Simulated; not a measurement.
# CdS (P6_3mc): band structure from a Python script

Does CdS (P6_3mc) have a gap, and where are its band edges? A script is to give a band structure; the system is CdS (P6_3mc).

Computed with an electronic-structure code, driven from Python. Level of theory: DFT PBEsol, plane waves, PAW.

**The experiment to reproduce.**

“Isotope dependence of band-gap energy”, 2008, arxiv:0807.2152 quotes, for a bulk crystal of CdS: band gap 2.5809 ± 0.0002 eV.

How close the calculation comes is told below.

## Step 1: Starting point

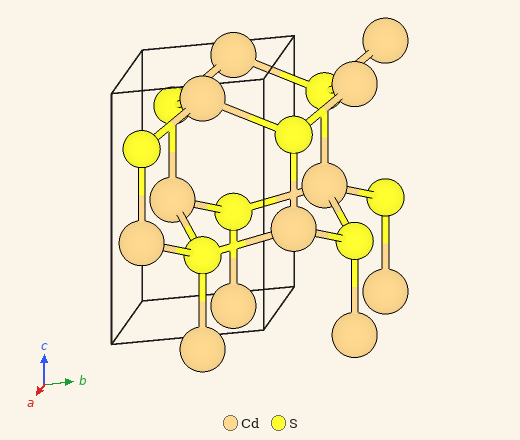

The structure that the script starts from, seen slightly off an axis (cadmium orange, sulfur yellow). 2×2×1 cells are drawn. Atoms on cell faces are repeated.

No structure file is read: the coordinates are typed or built in the script.

## Step 2: The script

The input, bands_cds.py:

```python
"""Bands of CdS along a path through the zone."""

from pathlib import Path
import warnings

import dft as az
from ase.io.cube import read_cube_data
from ase.units import Bohr
import numpy as np
from pymatgen.core import Lattice, Structure
from pymatgen.io.ase import AseAtomsAdaptor

warnings.simplefilter("ignore", az.DeckWarning)

pmg_structure = Structure(
    Lattice([(4.15, 0.0, 0.0), (-2.075, 3.594005, 0.0), (0.0, 0.0, 6.737)]),
    ["Cd", "Cd", "S", "S"],
    [
        (1 / 3, 2 / 3, 0.0),
        (2 / 3, 1 / 3, 0.5),
        (1 / 3, 2 / 3, 0.375),
        (2 / 3, 1 / 3, 0.875),
    ],
)
crystal = az.Crystal.from_ase(AseAtomsAdaptor.get_atoms(pmg_structure))

# high-symmetry points in fractions of the reciprocal vectors
path = [
    ("G", (0.0, 0.0, 0.0)),
    ("M", (0.5, 0.0, 0.0)),
    ("K", (0.33333, 0.33333, 0.0)),
    ("G", (0.0, 0.0, 0.0)),
    ("A", (0.0, 0.0, 0.5)),
]
calc = (
    crystal.calculation()
    .functional("PBEsol")
    .pseudopotentials("paw")
    .kpoints(6, 6, 4, center="gamma")
    .occupations(az.OccupationsMethod.FIXED)
    .band_structure([point for _, point in path], intervals=10)
    .scf(extra_bands=8)
    .stress()
    .density()
    .output_files(volumetric_format=["cube", "npy"])
)
planned = calc.session().plan(threads=1)
facts = planned.describe()
print("plan:", facts["n_bands"], "bands,", len(facts["kpoints_frac"]), "k-points, plane waves", facts["n_pw_range"], "grid", facts["fft_dense"])
result = planned.execute()
rep = result.report

print(f"free energy      {rep['free_energy_ev']:.5f} eV")
print(f"per atom         {rep['free_energy_ev'] / len(result.lattice.sites):.5f} eV")
print(f"SCF iterations   {rep['n_iterations']}  (converged: {rep['converged']})")

# the stress is positive in compression
stress = np.array(rep["stress_gpa"])
print(f"pressure {np.trace(stress) / 3:.3f} GPa")
print("stress tensor, GPa, positive in compression")
print(np.round(stress, 3) + 0.0)

# cube files hold the density in electrons per cubic bohr
folder = Path(result.write_results("cubes"))
print("\n".join((folder / "rho.cube").read_text().splitlines()[: 6 + 4]))
values, cube_atoms = read_cube_data(str(folder / "rho.cube"))
print("electrons from the file:", round(values.mean() * cube_atoms.get_volume() / Bohr ** 3, 3))

bands = result.band_structure()
fermi = bands.fermi_energy_ev
print(f"zero of the bands: {fermi:.3f} eV, the Fermi level found on the SCF mesh")
levels = bands.channels[0].eigenvalues_ev - fermi
filled = round(rep["n_electrons"]) // 2
valence, conduction = levels[:, filled - 1], levels[:, filled]
print("k (fractions)              top valence  bottom conduction (eV)")
for k, lo, hi in zip(bands.kpoints_frac, valence, conduction):
    print(f"{k[0]:7.3f} {k[1]:7.3f} {k[2]:7.3f} {lo:12.3f} {hi:13.3f}")
print(f"on this path: least direct gap {np.min(conduction - valence):.3f} eV, least gap {conduction.min() - valence.max():.3f} eV")
```

## Step 3: The calls as engine input

The package turns the script's settings into the engine's input:

```yaml
crystal:
  lattice:
    - [4.15, 0.0, 0.0]
    - [-2.075, 3.594005, 0.0]
    - [0.0, 0.0, 6.737]
  atoms:
    - { symbol: Cd, position: [0.3333333333333333, 0.6666666666666666, 0.0] }
    - { symbol: Cd, position: [0.6666666666666665, 0.3333333333333333, 0.5] }
    - { symbol: S, position: [0.3333333333333333, 0.6666666666666666, 0.37499999999999994] }
    - { symbol: S, position: [0.6666666666666665, 0.3333333333333333, 0.875] }
kpoints:
  mp_grid:
    grid: [6, 6, 4]
    shift: [0.0, 0.0, 0.0]
  band_path:
    path:
      - [0.0, 0.0, 0.0]
      - [0.5, 0.0, 0.0]
      - [0.33333, 0.33333, 0.0]
      - [0.0, 0.0, 0.0]
      - [0.0, 0.0, 0.5]
    npoints: 10
hamiltonian:
  xc: pbesol
  pseudopotentials:
    kind: paw
scf:
  n_extra_bands: 8
  occupations:
    method: fixed
output:
  write_density: true
  volumetric_format: [cube, npy]
  stress: true
```

## Step 4: Running it

Run with:

```sh
$ python bands_cds.py
```

The log of the run:

```text
plan: 34 bands, 21 k-points, plane waves [1918, 1976] grid [30, 30, 48]
free energy      -18140.44440 eV
per atom         -4535.11110 eV
SCF iterations   7  (converged: True)
pressure -0.975 GPa
stress tensor, GPa, positive in compression
[[-1.16   0.     0.   ]
 [ 0.    -1.16   0.   ]
 [ 0.     0.    -0.604]]
dft rho
values in e/bohr^3 (x slowest, z fastest)
    4    0.000000    0.000000    0.000000
   30    0.261412    0.000000    0.000000
   30   -0.130706    0.226390    0.000000
   48    0.000000    0.000000    0.265231
   48   48.000000    0.000000    4.527790    0.000000
   48   48.000000    3.921181    2.263895    6.365542
   16   16.000000    0.000000    4.527790    4.774157
   16   16.000000    3.921181    2.263895   11.139699
electrons from the file: 52.0
zero of the bands: 6.627 eV, the Fermi level found on the SCF mesh
k (fractions)              top valence  bottom conduction (eV)
  0.000   0.000   0.000        0.000         1.055
  0.050  -0.000   0.000       -0.018         1.259
  0.100  -0.000   0.000       -0.070         1.658
  0.150   0.000   0.000       -0.151         2.086
  0.200  -0.000   0.000       -0.255         2.496
  0.250   0.000   0.000       -0.371         2.861
  0.300   0.000   0.000       -0.485         3.158
  0.350   0.000   0.000       -0.587         3.373
  0.400  -0.000   0.000       -0.668         3.507
  0.450  -0.000   0.000       -0.719         3.576
  0.500   0.000   0.000       -0.737         3.597
  0.483   0.033   0.000       -0.762         3.629
  0.467   0.067   0.000       -0.833         3.721
  0.450   0.100   0.000       -0.940         3.861
  0.433   0.133   0.000       -1.068         4.033
  0.417   0.167   0.000       -1.202         4.217
  0.400   0.200   0.000       -1.331         4.393
  0.383   0.233   0.000       -1.446         4.517
  0.367   0.267   0.000       -1.541         4.533
  0.350   0.300   0.000       -1.602         4.512
  0.333   0.333   0.000       -1.622         4.501
  0.300   0.300   0.000       -1.556         4.550
  0.267   0.267   0.000       -1.368         4.503
  0.233   0.233   0.000       -1.107         4.154
  0.200   0.200   0.000       -0.854         3.746
  0.167   0.167   0.000       -0.624         3.289
  0.133   0.133   0.000       -0.424         2.804
  0.100   0.100   0.000       -0.242         2.302
  0.067   0.067   0.000       -0.105         1.794
  0.033   0.033   0.000       -0.025         1.315
  0.000   0.000   0.000        0.000         1.055
  0.000   0.000   0.050       -0.005         1.125
  0.000   0.000   0.100       -0.020         1.297
  0.000   0.000   0.150       -0.045         1.513
  0.000   0.000   0.200       -0.078         1.743
  0.000   0.000   0.250       -0.120         1.971
  0.000   0.000   0.300       -0.168         2.183
  0.000   0.000   0.350       -0.221         2.372
  0.000   0.000   0.400       -0.278         2.528
  0.000   0.000   0.450       -0.338         2.646
  0.000   0.000   0.500       -0.398         2.724
on this path: least direct gap 1.055 eV, least gap 1.055 eV
```

Wall time 16 s (1 thread of Arm Neoverse V1, shared host); peak memory 0.46 GiB.

## Step 5: What the engine kept of the run

The report of the run holds:

| item | value |
| --- | --- |
| SCF cycles in all | 7 |
| k-points solved | 21 |
| plane waves | 1973 |
| bands | 34 |
| valence electrons | 52 |
| free energy (eV) | -18140.44440 |
| Fermi level (eV) | 6.627 |
| lowest empty less highest filled level on the mesh, by band count (eV) | 1.055 |
| pressure (GPa; positive when compressed) | -0.97 |

## Step 6: Band structure

The run's results hold a band table, bands.tsv.

From bands.tsv, the levels nearest the gap at the path's corners, in eV from the valence-band top:

```
point  band 23  band 24  band 25  band 26  band 27  band 28  band 29  band 30
    Γ    -0.77    -0.04     0.00     0.00     1.06     2.66     6.35     6.35
    M    -2.66    -1.88    -1.31    -0.74     3.60     3.76     4.98     6.27
    K    -3.10    -1.86    -1.86    -1.62     4.50     5.00     5.00     6.99
    Γ    -0.77    -0.04     0.00     0.00     1.06     2.66     6.35     6.35
    A    -0.40    -0.40    -0.40    -0.40     2.72     2.72     6.04     6.04
```

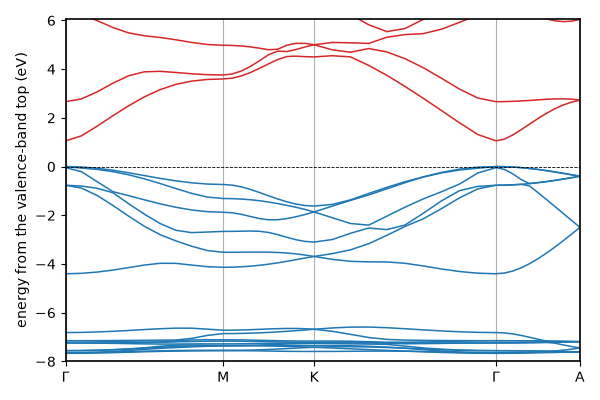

Bands along the path; filled bands blue, empty bands red. Deeper bands lie below the window drawn.

## Step 7: Real-space pictures

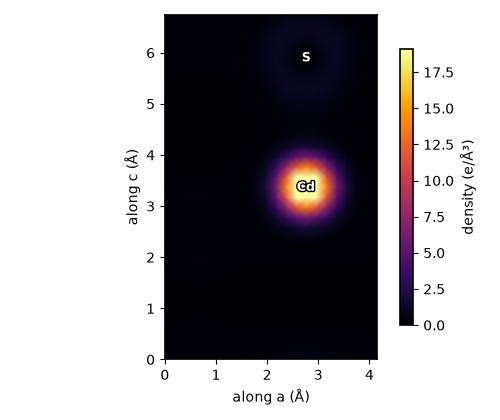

Density in a lattice plane of the grid's cell (edges 4.15 and 6.74 Å, at 0.333 of the third edge), which holds Cd and S. Only atoms in the plane are labelled; the density scale stops at 19.07 e/Å³. It is the smooth density of the valence electrons, not physical close to the nuclei.

## Step 8: Summary of results

```
                       quantity                                value
                    free energy  -18140.4444 eV (-4535.1111 eV/atom)
                       pressure                            -0.97 GPa
                gap on the path                      1.06 eV, direct
valence top / conduction bottom                          at Γ / at Γ
```

In words: Along this path the gap is 1.06 eV and direct, from the valence top at Γ to the conduction bottom at Γ. A measured gap of CdS is 2.5809 eV (quoted in “Isotope dependence of band-gap energy”, 2008, arxiv:0807.2152); the calculated 1.06 eV misses it by -59.1 %. So large a miss can be the level of theory's own, or it may mean another phase, state or a wrong row. 2 values of this kind are on record in papers (2.44 to 2.5809 eV); this one was drawn at random among those near their median, those with a stated uncertainty first. Semilocal functionals underestimate gaps, which is the main cause of such a shortfall; excitons and temperature, left out, lower measured gaps and so can't explain it. The pressure of -1.0 GPa means that the cell would shrink if relaxed at this level. Caveats:
- The fields are valence quantities on the plane-wave grid; their values near the nuclei depend on the potentials.
- Levels are Kohn-Sham eigenvalues on this mesh, without spin-orbit coupling.
